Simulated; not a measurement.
# CoSi2 (Fm-3m): fixed-spin-moment curve in Python

Wanted for CoSi2 (Fm-3m): a fixed-spin-moment curve.

The COD entry's cell or inner coordinates are ideal or old and differ from later refinements, so a difference from it is no clean test against experiment.

Program: an electronic-structure code, driven from Python. Level of theory: DFT PBEsol, plane waves, PAW. These are calculated values, not measurements.

**What is known from experiment.**

The structural value is a (111) interlayer distance of 3.088 Å, from a specular synchrotron X-ray scan along the normal of a 100-monolayer epitaxial film on Si(111) [3]. The source finds it slightly smaller than in bulk and attributes the difference to strain [3], so it should not be converted into a cubic lattice parameter. Zero-point motion and thermal expansion lengthen the spacing relative to a static lattice, by roughly 0.3 % at room temperature.

Room-temperature resistivity is 16 μΩ cm for a film of about 110 nm on silicon, sputtered and annealed at 750 °C [1], and 17 μΩ cm for a 105 nm film on Si(111) [2]. Both include defect scattering, which a phonon-limited calculation omits.

Superconducting transitions, all measured resistively, depend strongly on the sample:
- about 1.6 K, the highest value in arc-melted polycrystalline bulk [2];
- 1.54 K, 105 nm film on Si(100) [2];
- 1.15 K, 7 nm film on Si(111) [2];
- 1.09 K and 0.73 K, epitaxial films of 100 and 10 monolayers on Si(111), taken at 10 % of the normal-state resistance [3].

The first two are unusually high against the 1.2–1.4 K commonly quoted for bulk. Within each source the thinner film has the lower transition, but thickness alone does not order the combined set. The thinnest films are poor tests of a bulk electron–phonon calculation.

Sources

[1] "Thermal Transport Across Metal Silicide-Silicon Interfaces: An Experimental Comparison between Epitaxial and Non-epitaxial Interfaces" (2016, arXiv:1609.01776)
[2] "Electronic conduction and superconducting properties of CoSi$_2$ films on silicon--an unconventional superconductor with technological potential" (2024, arXiv:2401.17601)
[3] "Growth, Electronic Structure and Superconductivity of Ultrathin Epitaxial CoSi2 Films" (2021, arXiv:2101.08437)

This is context; the session makes no direct comparison.

## (1) The structure

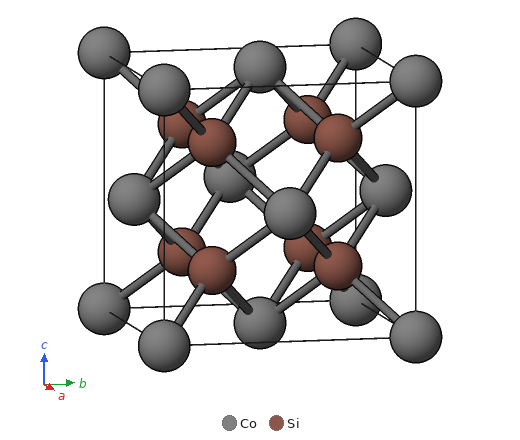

The starting structure, viewed slightly off an axis; cobalt grey, silicon brown. The cell is the conventional one. Atoms on cell faces are repeated.

The script holds or builds the structure itself.

## (2) The script

File fsm_cosi2.py:

```python
import warnings

import dft as az


def main() -> None:
    warnings.simplefilter("ignore", az.DeckWarning)

    cell = (
        az.Lattice.of([0.0, 2.678, 2.678], [2.678, 0.0, 2.678], [2.678, 2.678, 0.0])
        .atom("Co", [0.0, 0.0, 0.0])
        .atom("Si", [0.25, 0.25, 0.25])
        .atom("Si", [0.75, 0.75, 0.75])
    )

    calc = cell.calculation().kpoints(mesh=(9, 9, 9)).functional("PBEsol").occupations("Fermi-Dirac")
    rows = []
    for total in [0.0, 0.6, 1.2, 1.8, 2.4, 3.0]:
        summary = calc.spin("collinear", total=total, lock="hard").run(threads=1).report
        up, down = summary["spin_fermi_energies_ev"]
        rows.append((total, summary["free_energy_ev"], up - down, summary["absolute_magnetization_mub"]))
    reference = rows[0][1]
    rows = [(m, 1000 * (e - reference), split, size) for m, e, split, size in rows]
    for row in rows:
        print("; ".join(f"{name} = {round(v, 4) if isinstance(v, float) else v}" for name, v in zip(["total muB", "F - F(0) meV", "EF up - down eV", "absolute muB"], row)))
    best = min(rows, key=lambda row: row[1])
    print(f"lowest at {best[0]} muB per cell, {best[1]:.1f} meV against the first point")


if __name__ == "__main__":
    main()
```

## (3) Running it

On the command line:

```sh
> python fsm_cosi2.py
```

Output:

```text
RunWarning: this spin-polarised run has no starting moment large enough to seed its density, and nothing else in its deck makes the two spin channels differ, so an SCF from that start keeps the magnetisation at zero until it first converges, unless a state found ahead of a linear-response series gives it moments [...]
total muB = 0.0; F - F(0) meV = 0.0; EF up - down eV = 0.0; absolute muB = 0.0
total muB = 0.6; F - F(0) meV = 140.5627; EF up - down eV = 0.9975; absolute muB = 0.6002
total muB = 1.2; F - F(0) meV = 638.235; EF up - down eV = 2.0583; absolute muB = 1.2
total muB = 1.8; F - F(0) meV = 1331.0384; EF up - down eV = 2.5425; absolute muB = 1.8
total muB = 2.4; F - F(0) meV = 2155.6064; EF up - down eV = 2.96; absolute muB = 2.4
total muB = 3.0; F - F(0) meV = 3139.0449; EF up - down eV = 3.6869; absolute muB = 3.0
lowest at 0.0 muB per cell, 0.0 meV against the first point
```

(Warnings from the package without file and line, shortened.)

Run time: 16 s. Hardware: 1 thread of Intel Xeon Platinum 8488C (Sapphire Rapids), shared host; peak memory 0.44 GiB.

## (4) The runs side by side

From the records of these 6 runs:

```
run  total moment held (μB)  energy from run 1 (meV/atom)  moment (μB/cell)  SCF cycles  CPU time (s)
  1                     0.0                          0.00              0.00          10           3.1
  2                     0.6                         46.85              0.60          12           2.4
  3                     1.2                        212.74              1.20          12           2.4
  4                     1.8                        443.68              1.80          11           2.3
  5                     2.4                        718.54              2.40          11           2.3
  6                     3.0                       1046.35              3.00          11           2.3
```

Energies are free energies F = E - TS of the smeared occupations. 

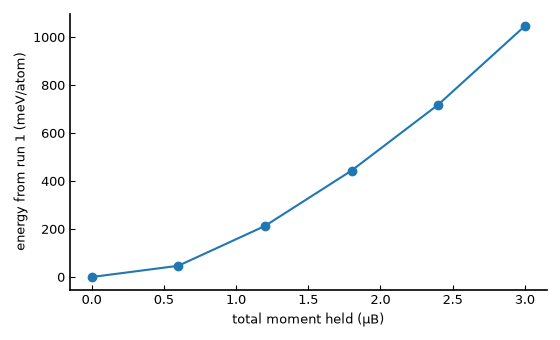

Energy against total moment held; lines join the points.

## (5) Outcome

| quantity | value |
| --- | --- |
| runs compared | 6 |
| range of energy | 1046.35 meV/atom |
| lowest point, total moment held (μB) | 0.0 |

**Reading.** The lowest point lies at 0 μB a cell, the first of the scan; at 3 μB the energy is 3139 meV above the lowest. For a metal this k-point mesh is coarse: on a finer one energies can move by several to tens of meV an atom and pressures by half a GPa or more, differences at one mesh by less. Of the deposited cell: the entry's cell lengths or inner coordinates differ somewhat from later room-temperature determinations. Only points where the Fermi levels of the two spins meet (minima, maxima and zero moment) are free solutions; a shallow minimum can lie between the points. The script silences the warnings on its input, which a real study should read.
